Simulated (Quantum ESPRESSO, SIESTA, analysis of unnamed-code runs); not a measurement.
# Ca_i (8-fold void) in CaF2 (Fm-3m): how far do the levels depend on the k-points? (SIESTA), part 2 of 3

Question: at which Fermi levels does Ca_i (8-fold void) in CaF2 (Fm-3m) change its charge, and how much of the answer depends on the k-points? The model is a cell of 81 host atoms with 1 Ca put in.

SIESTA 5.4.2; SIESTA numerical-orbital DFT, PBEsol, DZP basis, PseudoDojo 0.4.1 potentials converted to PSML; charged supercells in a uniform background, point-charge correction with alignment at far sites.

So far. Step 2 (Band edges): The gap at this level is 6.52 eV.

## (3) Relaxing each charge state

Level of this step: SIESTA numerical-orbital DFT, PBEsol, DZP basis, PseudoDojo 0.4.1 potentials converted to PSML; relaxation of all atoms of a defect supercell at fixed charge in a uniform background (SIESTA).

Each state starts from the atoms near the defect displaced at random, so that no symmetry of the ideal site is imposed. An odd electron count needs spin polarisation, and the total moment is held fixed to keep the state apart from its neighbours in spin. Charge +1 is shown in full.

defect.fdf reads:

```
SystemName                      Ca14F27
SystemLabel                     defect
NumberOfSpecies                 2
NumberOfAtoms                   82
%block ChemicalSpeciesLabel
  1   20 Ca
  2    9 F
%endblock ChemicalSpeciesLabel
LatticeConstant                 1.0 Ang
%block LatticeVectors
     0.000474000     8.266131000     8.266131000
     8.266131000     0.000474000     8.266131000
     8.266131000     8.266131000     0.000474000
%endblock LatticeVectors
AtomicCoordinatesFormat         Fractional
%block AtomicCoordinatesAndAtomicSpecies
    -0.000520526     0.003442621    -0.004639045  1
     0.250000423     0.250000423     0.250000423  2
     0.081118992     0.080903172     0.082916196  2
     0.000000000     0.000000000     0.333333333  1
     0.250376589     0.245198204     0.586887298  2
     0.083332910     0.083332910     0.416666243  2
     0.000000000     0.000000000     0.666666667  1
     0.247467461     0.255083310     0.914654170  2
     0.087844494     0.079326460     0.749917697  2
     0.001785828     0.337190507    -0.001681408  1
     0.250000423     0.583333757     0.250000423  2
     0.083332910     0.416666243     0.083332910  2
     0.000000000     0.333333333     0.333333333  1
     0.250000423     0.583333757     0.583333757  2
     0.083332910     0.416666243     0.416666243  2
    -0.002481481     0.334913442     0.663407418  1
     0.250000423     0.583333757     0.916667090  2
     0.086552206     0.412318233     0.748735745  2
     0.000000000     0.666666667     0.000000000  1
     0.250000423     0.916667090     0.250000423  2
     0.083332910     0.749999577     0.083332910  2
     0.000000000     0.666666667     0.333333333  1
     0.250000423     0.916667090     0.583333757  2
     0.083332910     0.749999577     0.416666243  2
     0.000000000     0.666666667     0.666666667  1
     0.246613906     0.914741983     0.921234784  2
     0.083332910     0.749999577     0.749999577  2
     0.335153319     0.003303939    -0.004710942  1
     0.583333757     0.250000423     0.250000423  2
     0.416666243     0.083332910     0.083332910  2
     0.333333333     0.000000000     0.333333333  1
     0.583333757     0.250000423     0.583333757  2
     0.416666243     0.083332910     0.416666243  2
     0.336195449    -0.004113065     0.669605129  1
     0.583333757     0.250000423     0.916667090  2
     0.412134280     0.083023450     0.753875891  2
     0.333333333     0.333333333     0.000000000  1
     0.583333757     0.583333757     0.250000423  2
     0.416666243     0.416666243     0.083332910  2
     0.333333333     0.333333333     0.333333333  1
     0.583333757     0.583333757     0.583333757  2
     0.416666243     0.416666243     0.416666243  2
     0.336228447     0.329639933     0.664396704  1
     0.583333757     0.583333757     0.916667090  2
     0.416666243     0.416666243     0.749999577  2
     0.333333333     0.666666667     0.000000000  1
     0.583333757     0.916667090     0.250000423  2
     0.416666243     0.749999577     0.083332910  2
     0.333333333     0.666666667     0.333333333  1
     0.583333757     0.916667090     0.583333757  2
     0.416666243     0.749999577     0.416666243  2
     0.333333333     0.666666667     0.666666667  1
     0.583333757     0.916667090     0.916667090  2
     0.416666243     0.749999577     0.749999577  2
     0.666666667     0.000000000     0.000000000  1
     0.916667090     0.250000423     0.250000423  2
     0.749999577     0.083332910     0.083332910  2
     0.666666667     0.000000000     0.333333333  1
     0.916667090     0.250000423     0.583333757  2
     0.749999577     0.083332910     0.416666243  2
     0.666666667     0.000000000     0.666666667  1
     0.921617715     0.247147945     0.914683809  2
     0.749999577     0.083332910     0.749999577  2
     0.666666667     0.333333333     0.000000000  1
     0.916667090     0.583333757     0.250000423  2
     0.749999577     0.416666243     0.083332910  2
     0.666666667     0.333333333     0.333333333  1
     0.916667090     0.583333757     0.583333757  2
     0.749999577     0.416666243     0.416666243  2
     0.666666667     0.333333333     0.666666667  1
     0.916667090     0.583333757     0.916667090  2
     0.749999577     0.416666243     0.749999577  2
     0.666666667     0.666666667     0.000000000  1
     0.916667090     0.916667090     0.250000423  2
     0.749999577     0.749999577     0.083332910  2
     0.666666667     0.666666667     0.333333333  1
     0.916667090     0.916667090     0.583333757  2
     0.749999577     0.749999577     0.416666243  2
     0.666666667     0.666666667     0.666666667  1
     0.916667090     0.916667090     0.916667090  2
     0.749999577     0.749999577     0.749999577  2
     0.170953614     0.162638112     0.834191919  1
%endblock AtomicCoordinatesAndAtomicSpecies
%block kgrid.MonkhorstPack
    1   0   0  0.25
    0   1   0  0.25
    0   0   1  0.25
%endblock kgrid.MonkhorstPack
XC.Functional                   GGA
XC.Authors                      PBEsol
PAO.BasisSize                   DZP
PAO.EnergyShift                 0.005 Ry
Mesh.Cutoff                     300 Ry
NetCharge                       1.0
Spin                            polarized
%block DM.InitSpin
     3   0.200
     5   0.200
    18   0.200
    36   0.200
    82   0.200
%endblock DM.InitSpin
Spin.Fix                        true
Spin.Total                      1.0
OccupationFunction              FD
ElectronicTemperature           0.01 eV
MaxSCFIterations                150
SCF.MustConverge                true
SCF.Mixer.Method                Pulay
SCF.Mixer.Weight                0.1
SCF.Mixer.History               10
SCF.DM.Tolerance                3.0e-4
SCF.H.Tolerance                 3.0e-3 eV
WriteForces                     true
Charge.Mulliken                 end
SaveRho                         true
SaveElectrostaticPotential      true
Charge.Hirshfeld                end
Charge.Voronoi                  end
MD.TypeOfRun                    Broyden
MD.Steps                        90
MD.MaxForceTol                  0.04 eV/Ang
MD.MaxDispl                     0.15 Ang
WriteCoorStep                   true
AtomCoorFormatOut               Fractional
```

Started as:

```console
OMP_NUM_THREADS=1 siesta defect.fdf > defect.out
```

Output:

```text
Version         : 5.4.2

                           ***********************
                           *  WELCOME TO SIESTA  *
                           ***********************

[...]
reinit: Reading from file defect.fdf

reinit: -----------------------------------------------------------------------
reinit: System Name: Ca14F27
reinit: -----------------------------------------------------------------------
reinit: System Label: defect
reinit: -----------------------------------------------------------------------

[...]
initatom: Reading input for the pseudopotentials and atomic orbitals ----------
Species number:   1 Atomic number:   20 Label: Ca
Species number:   2 Atomic number:    9 Label: F

[... pseudopotential checks and orbital generation ...]

prinput: Basis input

PAO.BasisType split

%block ChemicalSpeciesLabel
    1   20 Ca                      # Species index, atomic number, species label
    2    9 F                       # Species index, atomic number, species label
%endblock ChemicalSpeciesLabel

%block PAO.Basis                 # Define Basis set
# WARNING: This information might be incomplete!
Ca                    4                    # Species label, number of l-shells
 n=3   0   1                         # n, l, Nzeta
   3.400
   1.000
 n=4   0   2                         # n, l, Nzeta
   9.113      6.702
   1.000      1.000
 n=3   1   1                         # n, l, Nzeta
   3.897
   1.000
 n=4   1   1                         # n, l, Nzeta
   9.113
   1.000
F                     2                    # Species label, number of l-shells
 n=2   0   2                         # n, l, Nzeta
   3.462      2.100
   1.000      1.000
 n=2   1   2 P   1                   # n, l, Nzeta, Polarization, NzetaPol
   4.300      2.583
   1.000      1.000
%endblock PAO.Basis

prinput: ----------------------------------------------------------------------

coor:   Atomic-coordinates input format  =     Fractional

[...]
siesta: System type = bulk

initatomlists: Number of atoms, orbitals, and projectors:     82   954  1206

[... echo of the settings ...]

siesta: k-grid: Number of k-points = 1
siesta: k-points from Monkhorst-Pack grid
siesta: k-cutoff (effective) =     5.845 Ang
siesta: k-point supercell and displacements
siesta: k-grid:     1     0     0      0.250
siesta: k-grid:     0     1     0      0.250
siesta: k-grid:     0     0     1      0.250

diag: Algorithm                                     = D&C
diag: Absolute tolerance                            =  0.100E-15
diag: Orthogonalization factor                      =  0.100E-05

superc: Internal auxiliary supercell:     3 x     3 x     3  =      27
superc: Number of atoms, orbitals, and projectors:   2214  25758  32562

                     ====================================
                        Begin Broyden opt. move =      0
                     ====================================

[...]
superc: Internal auxiliary supercell:     3 x     3 x     3  =      27
superc: Number of atoms, orbitals, and projectors:   2214  25758  32562

outcell: Unit cell vectors (Ang):
        0.000474    8.266131    8.266131
        8.266131    0.000474    8.266131
        8.266131    8.266131    0.000474

outcell: Cell vector modules (Ang)   :   11.690075   11.690075   11.690075
outcell: Cell angles (23,13,12) (deg):     59.9962     59.9962     59.9962
outcell: Cell volume (Ang**3)        :   1129.5345
[...]
Initializing Density Matrix...

[...]
DM filled with atomic data (user-defined):
Note: For starting DM, Qtot, Tr[D*S] =        657.00000000        658.00000000

InitMesh: MESH = 100 x 100 x 100 = 1000000
InitMesh: Mesh cutoff (required, used) =   300.000   303.343 Ry

[...]
iscf     Eharris(eV)        E_KS(eV)     FreeEng(eV)     dDmax     Ef_up Ef_dn(eV) dHmax(eV)
   scf:    1   -65511.400674   -65622.363444   -65622.363444  0.903184 -3.202734-11.719495  9.451412
[...]
scf:    2   -65373.997005   -65569.052270   -65569.052270  0.990034 -2.911930 -5.822053 12.117720
[...]
scf:    3   -65689.361343   -65657.249058   -65657.249058  0.826208 -2.620039 -8.355688  1.485555
[...]
scf:    4   -65657.258709   -65657.295625   -65657.295625  0.032751 -2.945390 -8.684649  0.662818
[...]
scf:    5   -65657.560038   -65657.445573   -65657.445573  0.063217 -2.776558 -8.512661  0.580207
[...]
scf:    6   -65657.505724   -65657.487408   -65657.487408  0.012800 -3.193053 -9.280750  0.233278
[...]
scf:    7   -65657.486969   -65657.487929   -65657.487929  0.008682 -3.262956 -8.985291  0.027710
[...]
scf:    8   -65657.489751   -65657.488981   -65657.488981  0.002689 -3.250731 -8.971006  0.009258
[...]
scf:    9   -65657.488971   -65657.489034   -65657.489034  0.001168 -3.249052 -8.968750  0.010094
[...]
scf:   10   -65657.489102   -65657.489075   -65657.489075  0.000292 -3.247604 -8.967117  0.002597
     spin moment: {S} , |S| = {        0.0        0.0    1.00000 }     1.00000

SCF Convergence by DM+H criterion
max |DM_out - DM_in|         :     0.0002921390
max |H_out - H_in|      (eV) :     0.0025972156
SCF cycle converged after 10 iterations

Using DM_out to compute the final energy and forces

siesta: E_KS(eV) =           -65657.4891

siesta: E_KS - E_eggbox =    -65657.4891

[...]
scf:    1   -65661.616495   -65661.570001   -65661.570001  0.019786 -2.931227 -9.484971  0.046008
[...]
scf:    2   -65661.568899   -65661.569768   -65661.569768  0.002001 -2.950588 -9.504641  0.073369
[...]
scf:    3   -65661.570310   -65661.570158   -65661.570158  0.001228 -2.939228 -9.493089  0.003924
[...]
scf:    4   -65661.570161   -65661.570160   -65661.570160  0.000143 -2.941336 -9.495174  0.000427
     spin moment: {S} , |S| = {        0.0        0.0    1.00000 }     1.00000

SCF Convergence by DM+H criterion
[...]
SCF cycle converged after 4 iterations

[...]
siesta: E_KS(eV) =           -65661.5702

siesta: Atomic forces (eV/Ang):
     1    0.002617    0.009406   -0.000040
     2   -0.000357   -0.002170    0.000393
     3    0.001684    0.005698   -0.008654
     4   -0.000125    0.003567   -0.000940
     5    0.017341   -0.012989    0.007494
     6    0.002101    0.001864    0.000999
     7    0.003313    0.002053   -0.000405
     8   -0.005171    0.019789    0.004758
     9    0.014103   -0.018907   -0.002294
    10   -0.002459    0.001124   -0.015149
[...]
78   -0.006470   -0.004391   -0.010069
    79   -0.005702   -0.007074   -0.001101
    80    0.001631    0.010017   -0.010359
    81   -0.000602   -0.001644    0.001027
    82    0.006913   -0.008862    0.007097
   Tot    0.018015   -0.001099   -0.154447
   Max    0.022602
   Res    0.006796    sqrt( Sum f_i^2 / 3N )
   Max    0.022602    constrained

Stress tensor Voigt[x,y,z,yz,xz,xy] (kbar):      -26.27      -26.29      -26.16       -0.28       -0.25       -0.22
[...]
outcoor: Relaxed atomic coordinates (fractional):
   -0.01617246   -0.01617945    0.01587143   1       1  Ca
    0.24999307    0.24981202    0.25010083   2       2  F
    0.08672998    0.08707040    0.07232748   2       3  F
   -0.00099321   -0.00093032    0.33606615   1       4  Ca
    0.24720113    0.24466258    0.59444232   2       5  F
    0.08349848    0.08343516    0.41639039   2       6  F
   -0.00073333   -0.00131157    0.66552335   1       7  Ca
    0.24571283    0.24661495    0.91286940   2       8  F
    0.08787716    0.08540052    0.75373603   2       9  F
   -0.01539924    0.34919194    0.01534566   1      10  Ca
    0.24983448    0.58342689    0.25024474   2      11  F
    0.08514705    0.41725043    0.08370126   2      12  F
    0.00059231    0.33269996    0.33324948   1      13  Ca
    0.24825505    0.58567862    0.58286758   2      14  F
    0.08529285    0.41682813    0.41390701   2      15  F
   -0.01556084    0.34866138    0.65070700   1      16  Ca
[...]
0.00054037    0.66660762   -0.00068147   1      19  Ca
[...]
0.00056318    0.66650851    0.33344418   1      22  Ca
[...]
-0.00078518    0.66956475    0.66533931   1      25  Ca
[...]
0.34925299   -0.01595717    0.01601572   1      28  Ca
[...]
0.66666574    0.33260738    0.66717315   1      70  Ca
[...]
0.66681217    0.66660742   -0.00065186   1      73  Ca
[...]
0.75025768    0.75021770    0.08256370   2      75  F
    0.66660379    0.66660967    0.33338271   1      76  Ca
    0.91692572    0.91652822    0.58318046   2      77  F
    0.75020424    0.75027520    0.41690616   2      78  F
    0.66690219    0.66628432    0.66736092   1      79  Ca
    0.91595713    0.91616625    0.91471203   2      80  F
    0.75013741    0.74965401    0.75005535   2      81  F
    0.16675053    0.16566717    0.83355585   1      82  Ca

[...]
siesta: Final energy (eV):
siesta:  Band Struct. =  -14132.955880
siesta:       Kinetic =   33925.606017
siesta:       Hartree =   16827.452919
[...]
siesta:         Exch. =  -12647.043450
siesta:         Corr. =    -926.477989
[...]
siesta:   Exch.-corr. =  -13573.521439
siesta:  Ion-electron =  -67320.538643
siesta:       Ion-ion =  -35520.569014
[...]
siesta:         Total =  -65661.570160
siesta:      Fermi_up =      -2.941336
siesta:      Fermi_dn =      -9.495174

siesta: Stress tensor (static) (eV/Ang**3):
siesta:    -0.016395   -0.000139   -0.000158
siesta:    -0.000139   -0.016409   -0.000176
siesta:    -0.000158   -0.000176   -0.016330

siesta: Cell volume =       1129.534472 Ang**3

siesta: Pressure (static):
siesta:                Solid            Molecule  Units
siesta:           0.00017838          0.00018118  Ry/Bohr**3
siesta:           0.01637799          0.01663519  eV/Ang**3
siesta:          26.24043365         26.65251656  kBar

[...]
mulliken: Qtot =      329.000

[...]
mulliken: Qtot =      328.000

Mulliken Atomic Populations:
Atom #   charge [q] valence [e]      Sz [e]  Species
     1     1.299916    8.700084    0.060617  Ca
     2    -0.645329    7.645329   -0.000508  F
     3    -0.625125    7.625125   -0.001067  F
     4     1.281656    8.718344    0.049627  Ca
     5    -0.624810    7.624810   -0.001072  F
     6    -0.645345    7.645345   -0.000511  F
     7     1.287575    8.712425    0.044824  Ca
     8    -0.623321    7.623321   -0.001054  F
     9    -0.623694    7.623694   -0.001034  F
    10     1.298198    8.701802    0.061779  Ca
    11    -0.644908    7.644908   -0.000679  F
    12    -0.656623    7.656623   -0.000762  F
    13     1.275636    8.724364    0.019476  Ca
    14    -0.656577    7.656577   -0.000816  F
    15    -0.656483    7.656483   -0.000812  F
    16     1.298641    8.701359    0.061291  Ca
[...]
19     1.275862    8.724138    0.019394  Ca
[...]
22     1.275746    8.724254    0.019216  Ca
[...]
25     1.281738    8.718262    0.049658  Ca
[...]
28     1.299054    8.700946    0.061030  Ca
[...]
70     1.275999    8.724001    0.019406  Ca
[...]
73     1.275777    8.724223    0.019194  Ca
[...]
75    -0.638506    7.638506   -0.000634  F
    76     1.228939    8.771061    0.057373  Ca
    77    -0.658092    7.658092   -0.000444  F
    78    -0.638196    7.638196   -0.000719  F
    79     1.275624    8.724376    0.019262  Ca
    80    -0.656756    7.656756   -0.000750  F
    81    -0.644990    7.644990   -0.000679  F
    82     1.326700    8.673300   -0.002761  Ca
 Total     1.000000                1.000000

[...]
Job completed
```

The steps and moves of this run count from the displaced start.

The steps of the relaxation:

```csv
step,energy less that of the first step (eV),largest force (eV/Å)
0,0.0000,5.2964
1,-2.4515,3.0104
2,-3.8978,0.4196
3,-3.9772,0.2874
4,-4.0637,0.1163
5,-4.0729,0.0763
6,-4.0780,0.0596
7,-4.0811,0.0244
```

The atoms that moved most (Å):

```
atom      dx      dy      dz  length
 Ca1   0.007   0.040  -0.291   0.294
Ca28   0.012   0.288  -0.042   0.291
Ca43   0.043  -0.006   0.265   0.268
Ca34  -0.258  -0.042   0.005   0.262
Ca10   0.240  -0.001  -0.042   0.244
Ca16   0.009  -0.213   0.006   0.213
  F8  -0.085  -0.029  -0.084   0.123
 F26   0.039  -0.064   0.096   0.122
```

Neighbours of Ca82 at the end:

| atom | distance (Å) |
| --- | --- |
| F3 | 2.279 |
| F62 | 2.279 |
| F26 | 2.280 |
| F36 | 2.281 |
| F9 | 2.281 |
| F5 | 2.282 |
| F8 | 2.283 |
| F18 | 2.284 |

Energies on the run's own zero. States near gap, by row:

```csv
spin,k,band,energy (eV),filled by count
up,0,325,-9.808,1
up,0,326,-9.773,1
up,0,327,-9.765,1
up,0,328,-9.764,1
up,0,329,-3.21,1
up,0,330,-1.925,0
up,0,331,-1.31,0
up,0,332,-1.308,0
up,0,333,-1.133,0
down,0,324,-9.805,1
down,0,325,-9.805,1
down,0,326,-9.77,1
down,0,327,-9.762,1
down,0,328,-9.761,1
down,0,329,-3.14,0
down,0,330,-1.855,0
down,0,331,-1.232,0
down,0,332,-1.23,0
```

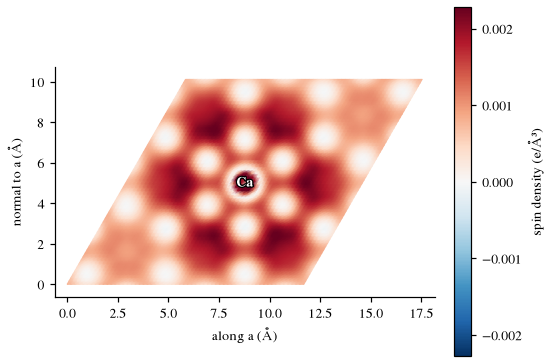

Spin density in the ac plane at fractional y = 0.167, through the centre, with atoms of Ca within 0.45 Å of it.

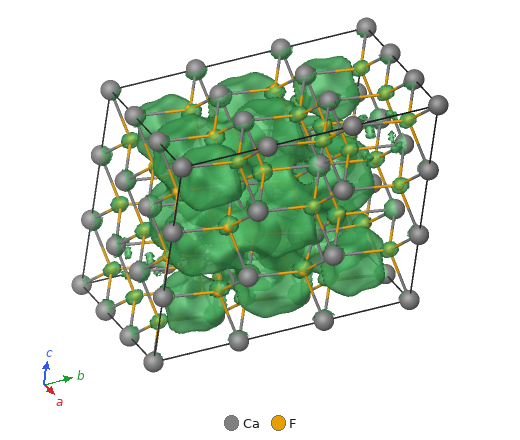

Surface of spin density = 0.0012 e/Å³, which holds about 50 % of the integral of its size.

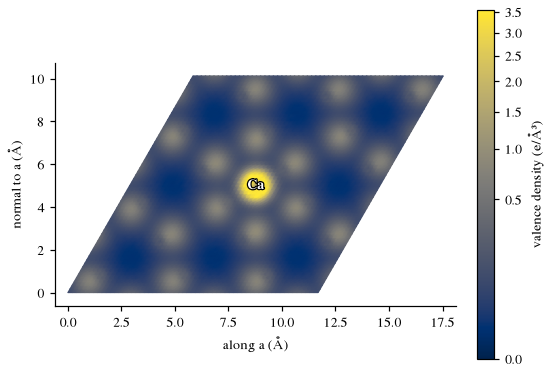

Valence density in the ac plane at fractional y = 0.167, through the centre, with atoms of Ca within 0.45 Å of it. It is the smooth field of the valence electrons, not physical close to the nuclei. The colour scale is stretched toward low values.

The states that were run, at one point at (¼, ¼, ¼), on 1 MPI rank of Intel Xeon Platinum 8259CL at 2.50GHz (Skylake/Cascade Lake), shared host:

| charge | moment (μB) | outcome | structures computed | largest displacement of a host atom from its site (Å) | lowest empty less highest filled level (eV) |
| --- | --- | --- | --- | --- | --- |
| +2 | 0 | converged | 7 | 0.26 | 6.64 |
| 0 | 0 | converged | 8 | 0.27 | 1.28 |
| +1 | 1 | converged | 8 | 0.27 | 0.07 |
| −1 | 1 | converged | 8 | 0.27 | 0.09 |

Against the host's sites the lattice moves most at charge −1 (0.27 Å); the smallest move among the states is 0.26 Å.

(Continued in part 3 of 3.)

[Logs are printed without paths, hosts, clocks, repeated set-up lines and the standing remarks that a program may print on its own settings, such as how far it seeks lower states.]

[Hosts, paths, dates, database ids (printed as entryN), source tags and the programs' standing remarks are cut or masked in the printed files.]

[For some hosts the program warned that the k-mesh of the response run may be too coarse for force constants and the static dielectric constant; such warnings are not shown here.]

[Charge tables in the logs are Mulliken or Hirshfeld populations, whose sizes and signs can differ; where basis functions stand at a vacancy, SIESTA counts their charge against the missing atom's valence.]

[In relaxation paths of CP2K, step 0 can be the structure after the first move, since the trajectory file begins there, and the last row can be the final structure solved once more.]

[This study's Quantum ESPRESSO runs used version 7.5.]
